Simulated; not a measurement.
**LaRhO3 (Pnma): G0W0 under other settings**

A base run on LaRhO3 (Pnma), then changed inputs.

Main program and level: unnamed code; G0W0 on LDA, plane waves, PAW.

### Step 1. The starting structure

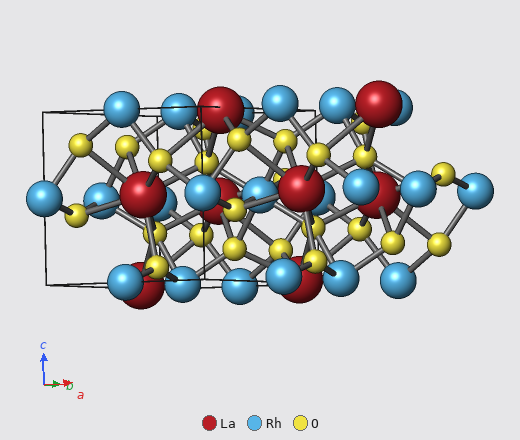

The starting structure, seen slightly off an axis (lanthanum red, rhodium blue, oxygen yellow). 2×1×1 cells are drawn. Some periodic images of atoms are drawn too.

The cell and positions come from the Crystallography Open Database and are kept as given unless a step says otherwise. Spin-orbit coupling is left out unless a step names it. The default PAW set here is soft_2. Its files were made with PBE.

### Step 2. The base run: 2×2×2 mesh, 434 empty bands, screening to 84 eV

G0W0 replaces the xc potential by the self-energy, built once from these orbitals. Only a window of levels is corrected, while the sums run over the empty bands that the input names.

The input, input.yaml:

```yaml
crystal:
  lattice:
    - [5.7005, 0.0, 0.0]
    - [0.0, 7.8968, 0.0]
    - [0.0, 0.0, 5.5242]
  atoms:
    - { symbol: La, position: [0.44296, 0.25, 0.51397] }
    - { symbol: La, position: [0.05704, 0.75, 0.01397] }
    - { symbol: La, position: [0.94296, 0.25, 0.98603] }
    - { symbol: La, position: [0.55704, 0.75, 0.48603] }
    - { symbol: Rh, position: [0.0, 0.0, 0.5] }
    - { symbol: Rh, position: [0.5, 0.0, 0.0] }
    - { symbol: Rh, position: [0.5, 0.5, 0.0] }
    - { symbol: Rh, position: [0.0, 0.5, 0.5] }
    - { symbol: O, position: [0.2022, 0.0475, 0.803] }
    - { symbol: O, position: [0.2978, 0.9525, 0.303] }
    - { symbol: O, position: [0.7022, 0.4525, 0.697] }
    - { symbol: O, position: [0.7978, 0.5475, 0.197] }
    - { symbol: O, position: [0.7978, 0.9525, 0.197] }
    - { symbol: O, position: [0.7022, 0.0475, 0.697] }
    - { symbol: O, position: [0.2978, 0.5475, 0.303] }
    - { symbol: O, position: [0.2022, 0.4525, 0.803] }
    - { symbol: O, position: [0.0204, 0.25, 0.4082] }
    - { symbol: O, position: [0.4796, 0.75, 0.9082] }
    - { symbol: O, position: [0.5204, 0.25, 0.0918] }
    - { symbol: O, position: [0.9796, 0.75, 0.5918] }
kpoints:
  mp_grid: { grid: [2, 2, 2] }
hamiltonian:
  xc: lda
scf:
  occupations: { method: fixed }
gw:
  n_empty_bands: 434
  ecut_chi: 84
  qp_bands: [v4, c4]
  qp_kpoints: band_edges
  screening: { model: contour_deformation }
```

Command:

```
$ dft run input.yaml --threads 24 --pin off --max-ram 82944MiB --backend cuda --events-out ev --progress --plain --runs-dir out --devices 1 --max-vram 78GiB
```

Numbers of over 12 decimals in the logs are rounded to 6 here.

The program printed:

```text
GPUs: using 1 of 1 available (devices: 1).
Engine: dft, aarch64-unknown-linux-gnu
Pseudopotentials: kind: paw
Pseudopotential: La, paw, valence charge 11, recommended cutoff 420 eV (normal), La.paw
Pseudopotential: Rh, paw, valence charge 17, recommended cutoff 420 eV (normal), Rh.paw
Pseudopotential: O, paw, valence charge 6, recommended cutoff 420 eV (normal), O.paw
Functional definition: SPW92
  exchange = slater_x
  correlation = pw_c
[...]
Crystal: 20 atoms, lattice volume = 248.676 Å³
Basis set: ecut = 420 eV, 4875 PW (Γ)
Bands: 112, of which v1, the nominal top of the filled ones, is band 92 counted from 1 (91 counted from 0)
Symmetry: 8 space group operations
Space group: Pnma (ITA 62), of the structure as read, at distance tolerance 6.3e-5 Å
k-points: 8
Non-local potential: La, projectors of the file, l = 0: 3, l = 1: 2, l = 2: 2, l = 3: 3
Non-local potential: Rh, projectors of the file, l = 0: 3, l = 1: 2, l = 2: 2, l = 3: 1
Non-local potential: O, projectors of the file, l = 0: 2, l = 1: 2, l = 2: 1
PAW form: soft (Blöchl's): semilocal exchange-correlation on the pseudo side does not see the compensation charge
PAW frozen core: La, regenerated for the run's functional, and the local potential with it (the file was generated under x = pbe(κ = 0.804, μ = 0.219515), c = pbe(β = 0.066725))
PAW frozen core: Rh, regenerated for the run's functional, and the local potential with it (the file was generated under x = pbe(κ = 0.804, μ = 0.219515), c = pbe(β = 0.066725))
PAW frozen core: O, regenerated for the run's functional, and the local potential with it (the file was generated under x = pbe(κ = 0.804, μ = 0.219515), c = pbe(β = 0.066725))
PAW one-centre angular grid: La, 590 points (default); XC on 64 Gauss nodes
PAW one-centre angular grid: Rh, 590 points (default); XC on 64 Gauss nodes
PAW one-centre angular grid: O, 110 points (default); XC on 64 Gauss nodes
Initial density: superposition of atomic densities (neutral atoms: chi_scale 0, normalization atom), corrected by the library's trained network
Initial wavefunctions: pseudopotential atomic-orbital guess
[...]
Functional: x = slater, c = lda
SCF iter   1: F=—  HF=-56096.789886 eV  |F-HF|=—  |Δ(HF+E_count)|=         —  Δρ=1.88e-2  dr2=7.38e-1  ethr=1.77e-3  ⟨swp⟩=4.0  Hψ=2765  notcnv=0  defer=132
preconditioner: auto → Resta (q_TF=auto, 2.595 Å⁻¹)  ε∞=8.1  [insulator: Δε(μ)=0.567 eV  Ē_g=10.616 eV  n_scr=66 (ndim 8)  ℏωp=28.3 eV  f_vac=0.000  ε∞_Penn≈8.1]
SCF iter   2: F=—  HF=-56096.623259 eV  |F-HF|=—  |Δ(HF+E_count)|=   1.67e-1  Δρ=6.68e-3  dr2=6.69e-2  ethr=4.01e-4  ⟨swp⟩=2.5  Hψ=1631  notcnv=0  defer=130
SCF iter   3: F=—  HF=-56096.611223 eV  |F-HF|=—  |Δ(HF+E_count)|=   1.20e-2  Δρ=3.14e-3  dr2=1.42e-2  ethr=3.63e-5  ⟨swp⟩=2.1  Hψ=1229  notcnv=0  defer=140
SCF iter   4: F=—  HF=-56096.608345 eV  |F-HF|=—  |Δ(HF+E_count)|=   2.88e-3  Δρ=1.52e-3  dr2=4.16e-3  ethr=7.71e-6  ⟨swp⟩=2.0  Hψ=1482  notcnv=0  defer=140
SCF iter   5: F=—  HF=-56096.607339 eV  |F-HF|=—  |Δ(HF+E_count)|=   1.01e-3  Δρ=3.55e-4  dr2=2.97e-4  ethr=2.26e-6  ⟨swp⟩=2.0  Hψ=1250  notcnv=0  defer=140
SCF iter   6: F=—  HF=-56096.607291 eV  |F-HF|=—  |Δ(HF+E_count)|=   4.76e-5  Δρ=8.06e-5  dr2=1.68e-5  ethr=1.62e-7  ⟨swp⟩=2.0  Hψ=1405  notcnv=0  defer=117
SCF iter   7: F=—  HF=-56096.607290 eV  |F-HF|=—  |Δ(HF+E_count)|=   1.38e-6  Δρ=4.60e-5  dr2=4.50e-6  ethr=9.11e-9  ⟨swp⟩=2.0  Hψ=1425  notcnv=0  defer=113
SCF iter   8: F=—  HF=-56096.607289 eV  |F-HF|=—  |Δ(HF+E_count)|=   8.32e-7  Δρ=7.97e-6  dr2=1.49e-7  ethr=2.45e-9  ⟨swp⟩=2.1  Hψ=1202  notcnv=0  defer=113
SCF iter   9: F=-56096.607289 eV  HF=-56096.607289 eV  |F-HF|=2.80e-9  |Δ(HF+E_count)|=   1.15e-8  Δρ=1.37e-6  dr2=6.51e-9  ethr=5.43e-11  ⟨swp⟩=14.1  Hψ=3531  notcnv=0
SCF 1 converged in 9 iterations: F = -56096.607289 eV  dr2 = 6.51e-9
[...]
NSCF: frozen V_eff on 8 k-points
[...]
SCF converged after 9 iterations
[...]
0    96     14.7096   -21.3379    -4.1304   -26.5776  0.6759    15.8684    15.8189  root
     1    89     13.0445   -29.5141     4.3748   -25.5620  0.6628    13.4561    13.4671  root
     1    90     13.0445   -29.5141     4.3748   -25.5620  0.6628    13.4561    13.4671  root
     1    91     13.4796   -29.8040     4.8236   -25.3374  0.6811    13.8306    13.8366  root
     1    92     13.4796   -29.8040     4.8236   -25.3374  0.6811    13.8306    13.8366  root
     1    93     14.4903   -21.7691    -3.6088   -26.4332  0.6919    15.6207    15.5457  root
     1    94     14.4903   -21.7691    -3.6088   -26.4332  0.6919    15.6207    15.5457  root
     1    95     15.5481   -20.6841    -4.5999   -26.4554  0.6498    16.6791    16.7196  root
[...]
7    93     14.5005   -21.3898    -3.8723   -26.3579  0.6868    15.6501    15.5962  root
     7    94     14.5005   -21.3898    -3.8723   -26.3579  0.6868    15.6501    15.5962  root
     7    95     14.5005   -21.3898    -3.8723   -26.3579  0.6868    15.6501    15.5962  root
     7    96     14.5005   -21.3898    -3.8723   -26.3579  0.6868    15.6501    15.5962  root
```

Run time: 7.1 s. Hardware: 1 × NVIDIA GB200 (shared by 2 runs) with 24 threads of Arm Neoverse V2, shared host; peak memory 2 GiB; 18 s of CPU time.

The column dr2 measures how far the density is from self-consistency, as an energy; F and HF (Harris–Foulkes) agree once it is small.

Numbers from this step:

```yaml
bands_summed: 526
rpa_eps_infinity_on_this_mesh_eigenvalues: 7.591, 8.105, 8.641
plane_waves_in_the_screening_matrix: 431
q_points_in_the_mesh: 8
g0w0_gap_on_the_mesh: 1.097 eV
k_of_the_valence_top: 0, 0, 0
k_of_the_conduction_bottom: 0, 0, 0
starting_gap_on_the_mesh: 0.5396 eV
z_at_the_valence_top: 0.6872
z_at_the_conduction_bottom: 0.6874
least_direct_g0w0_gap_on_the_computed_points: 1.097 eV
```

The gap on the mesh goes from 0.54 eV to 1.10 eV, a correction of +0.56 eV. Between the two edge states, bare exchange in place of the xc potential would open the gap by 7.22 eV, and correlation takes back 6.66 eV.

### Step 3. Variant: larger pair-density box

input.yaml: that of step 2 with these lines changed.

```diff
@@ -33,4 +33,4 @@
 gw:
-  n_empty_bands: 434
-  ecut_chi: 84
+  n_empty_bands: 564
+  ecut_chi: 100
   qp_bands: [v4, c4]
@@ -38 +38,2 @@
   screening: { model: contour_deformation }
+  ecutfock_ratio: 2
```

The program printed:

```text
GPUs: using 1 of 1 available (devices: 1).
[...]
Crystal: 20 atoms, lattice volume = 248.676 Å³
Basis set: ecut = 420 eV, 4875 PW (Γ)
Bands: 112, of which v1, the nominal top of the filled ones, is band 92 counted from 1 (91 counted from 0)
Symmetry: 8 space group operations
[...]
k-points: 8
[...]
SCF iter   1: F=—  HF=-56096.789886 eV  |F-HF|=—  |Δ(HF+E_count)|=         —  Δρ=1.88e-2  dr2=7.38e-1  ethr=1.77e-3  ⟨swp⟩=4.0  Hψ=2765  notcnv=0  defer=132
[...]
SCF iter   9: F=-56096.607289 eV  HF=-56096.607289 eV  |F-HF|=2.80e-9  |Δ(HF+E_count)|=   1.15e-8  Δρ=1.37e-6  dr2=6.51e-9  ethr=5.43e-11  ⟨swp⟩=14.1  Hψ=3531  notcnv=0
SCF 1 converged in 9 iterations: F = -56096.607289 eV  dr2 = 6.51e-9
[...]
NSCF: frozen V_eff on 8 k-points
[...]
SCF converged after 9 iterations
[...]
0    96     14.7096   -21.3379    -4.2448   -26.5776  0.6735    15.7551    15.7045  root
     1    89     13.0445   -29.5141     4.2805   -25.5620  0.6601    13.3657    13.3728  root
     1    90     13.0445   -29.5141     4.2805   -25.5620  0.6601    13.3657    13.3728  root
     1    91     13.4796   -29.8040     4.7310   -25.3374  0.6788    13.7405    13.7439  root
     1    92     13.4796   -29.8040     4.7310   -25.3374  0.6788    13.7405    13.7439  root
     1    93     14.4903   -21.7691    -3.7098   -26.4332  0.6895    15.5076    15.4446  root
     1    94     14.4903   -21.7691    -3.7098   -26.4332  0.6895    15.5076    15.4446  root
     1    95     15.5481   -20.6841    -4.7240   -26.4554  0.6459    16.5566    16.5955  root
[...]
7    93     14.5005   -21.3898    -3.9772   -26.3579  0.6842    15.5368    15.4913  root
     7    94     14.5005   -21.3898    -3.9772   -26.3579  0.6842    15.5368    15.4913  root
     7    95     14.5005   -21.3898    -3.9772   -26.3579  0.6842    15.5368    15.4913  root
     7    96     14.5005   -21.3898    -3.9772   -26.3579  0.6842    15.5368    15.4913  root
```

Run time: 8.9 s. Hardware: 1 × NVIDIA GB200 (shared by 2 runs) with 24 threads; peak memory 2.3 GiB.

The G0W0 gap on the mesh is 1.096 eV.

Against the base:

| setting | base | variant |
| --- | --- | --- |
| empty bands | 434 | 564 |
| screening cutoff (eV) | 84 | 100 |
| ecutfock ratio | - | 2 |

| quantity | variant | base |
| --- | --- | --- |
| starting gap on the mesh | 0.540 | 0.540 |
| G0W0 gap on the mesh | 1.096 | 1.097 |
| least direct G0W0 gap on the computed points | 1.096 | 1.097 |
| Z at the valence top | 0.685 | 0.687 |
| Z at the conduction bottom | 0.684 | 0.687 |

### Step 4. Variant: wider window of levels

input.yaml: that of step 3 with these lines changed.

```diff
@@ -35,5 +35,4 @@
   ecut_chi: 100
-  qp_bands: [v4, c4]
-  qp_kpoints: band_edges
+  qp_bands: [v6, c4]
+  qp_kpoints: [[0, 0, 0]]
   screening: { model: contour_deformation }
-  ecutfock_ratio: 2
```

The program printed:

```text
GPUs: using 1 of 1 available (devices: 1).
[...]
Crystal: 20 atoms, lattice volume = 248.676 Å³
Basis set: ecut = 420 eV, 4875 PW (Γ)
Bands: 112, of which v1, the nominal top of the filled ones, is band 92 counted from 1 (91 counted from 0)
Symmetry: 8 space group operations
[...]
k-points: 8
[...]
SCF iter   1: F=—  HF=-56096.789886 eV  |F-HF|=—  |Δ(HF+E_count)|=         —  Δρ=1.88e-2  dr2=7.38e-1  ethr=1.77e-3  ⟨swp⟩=4.0  Hψ=2765  notcnv=0  defer=132
[...]
SCF iter   9: F=-56096.607289 eV  HF=-56096.607289 eV  |F-HF|=2.80e-9  |Δ(HF+E_count)|=   1.15e-8  Δρ=1.37e-6  dr2=6.51e-9  ethr=5.43e-11  ⟨swp⟩=14.1  Hψ=3531  notcnv=0
SCF 1 converged in 9 iterations: F = -56096.607289 eV  dr2 = 6.51e-9
[...]
G₀W₀ screening: q 1/8
[... further progress lines ...]
[...]
SCF converged after 9 iterations
Free energy (F): -56096.607289 eV
[...]
Internal energy: -56096.607289 eV  (E = F + TS)
E sigma→0 (E₀):  -56096.607289 eV
Fermi energy:    13.716830 eV
[...]
--- Band table (eV; the first three rows and the last of 8) ---
[...]
--- G₀W₀: contour deformation, 8 samples at zero and on the imaginary axis and 1 off it, 8 q-points, 564 empty bands' worth ---
  eigenvalues of the whole cell's RPA ε∞ on this k-mesh (on a slab, of 1 + 4πα/V) = 7.5350, 8.0711, 8.5954; static W/v taken at q = 0 is 0.125667
    ik  band        ε_KS         Σx   Σc(E_QP)       V_xc       Z   E_QP_lin       E_QP  E_QP is
     0    87     12.7909   -28.9964     3.2958   -26.1334  0.6551    13.2116    13.2236  root
     0    88     12.8227   -28.2652     2.4631   -26.3206  0.6665    13.3343    13.3412  root
     0    89     13.0831   -30.1436     4.9482   -25.4675  0.6527    13.3491    13.3551  root
     0    90     13.2439   -29.8766     4.9676   -25.1682  0.6645    13.4983    13.5031  root
     0    91     13.4912   -29.5620     4.2374   -25.6466  0.6800    13.8079    13.8132  root
     0    92     13.7168   -30.1698     4.5517   -25.9186  0.6851    14.0135    14.0174  root
     0    93     14.2565   -23.5462    -2.1138   -26.5170  0.6844    15.1383    15.1135  root
     0    94     14.2931   -23.1188    -2.2954   -26.2834  0.6864    15.1866    15.1623  root
     0    95     14.3971   -23.5831    -2.0871   -26.5226  0.6877    15.2910    15.2495  root
     0    96     14.7096   -21.3379    -4.2448   -26.5776  0.6735    15.7551    15.7045  root
```

It took 6 s on 1 × NVIDIA GB200 (shared by 2 runs) with 24 threads; peak memory 2 GiB.

Absolute levels on the run's own zero. QP, by row:

| k index | band | KS (eV) | Sigma_x (eV) | Sigma_c (eV) | Vxc (eV) | Z | QP linearised (eV) | QP (eV) | source | doubts |
| --- | --- | --- | --- | --- | --- | --- | --- | --- | --- | --- |
| 0 | 87 | 12.79 | -29 | 3.296 | -26.13 | 0.6551 | 13.21 | 13.22 | root |  |
| 0 | 88 | 12.82 | -28.27 | 2.463 | -26.32 | 0.6665 | 13.33 | 13.34 | root |  |
| 0 | 89 | 13.08 | -30.14 | 4.948 | -25.47 | 0.6527 | 13.35 | 13.36 | root |  |
| 0 | 90 | 13.24 | -29.88 | 4.968 | -25.17 | 0.6645 | 13.5 | 13.5 | root |  |
| 0 | 91 | 13.49 | -29.56 | 4.237 | -25.65 | 0.68 | 13.81 | 13.81 | root |  |
| 0 | 92 | 13.72 | -30.17 | 4.552 | -25.92 | 0.6851 | 14.01 | 14.02 | root |  |
| 0 | 93 | 14.26 | -23.55 | -2.114 | -26.52 | 0.6844 | 15.14 | 15.11 | root |  |
| 0 | 94 | 14.29 | -23.12 | -2.295 | -26.28 | 0.6864 | 15.19 | 15.16 | root |  |
| 0 | 95 | 14.4 | -23.58 | -2.087 | -26.52 | 0.6877 | 15.29 | 15.25 | root |  |
| 0 | 96 | 14.71 | -21.34 | -4.245 | -26.58 | 0.6735 | 15.76 | 15.7 | root |  |

Against the base:

| setting | base | variant |
| --- | --- | --- |
| empty bands | 434 | 564 |
| screening cutoff (eV) | 84 | 100 |
| levels asked | v4 to c4 | v6 to c4 |
| points asked | band edges | [[0, 0, 0]] |

### Step 5. Outcome

| Quantity | Value |
| --- | --- |
| base | 1.10 eV, 7.1 s |
| larger pair-density box | 1.10 eV, 8.9 s |
| wider window of levels | direct gap at the listed points 1.10 eV, 6 s |

**Reading.** Larger pair-density box: the gap moves by −0.001 eV. The variant differs from the base in empty bands, screening cutoff and ecutfock ratio together, so the change can't be laid to one of them. Wider window of levels: only the listed points were computed; the least direct gap there is 1.10 eV, with empty bands, screening cutoff, levels asked and points asked changed against the base. All runs here use a coarse mesh and modest cutoffs; they test settings and are not final values. The 2×2×2 mesh is coarse for this cell (its supercell is 11 Å along the shortest edge). The RPA ε∞ on it, from the LDA start, is 7.59, 8.11 and 8.64; such meshes misread the long-range screening, most where the gap is narrow. Empty 4f levels lie among the conduction bands. Their place in the start is unsure; it enters the screening, and the edge itself where they lie low. The runs have no spin polarisation. For a closed low-spin shell that is the natural state; where a d or f shell is open it is a constraint, and the gap is then not the crystal's own. With d states at the gap, one-shot GW leans hard on its start. The many-body steps are scalar-relativistic: spin-orbit coupling is not in them.

[Paths, hosts, dates, memory and timing lines, banners, echoed tables and standing remarks are left out of the program output.]

[Logs are printed without paths, hosts, clocks, repeated set-up lines and the standing remarks that a program may print on its own settings, such as how far it seeks lower states.]

[Runs of the session that timed out or met a known fault of the program may be left out.]

[Cells called generated may have been cut or substituted from an entry of the Crystallography Open Database or the Materials Project.]

[Hosts, paths, dates, database ids (printed as entryN), source tags and the programs' standing remarks are cut or masked in the printed files.]
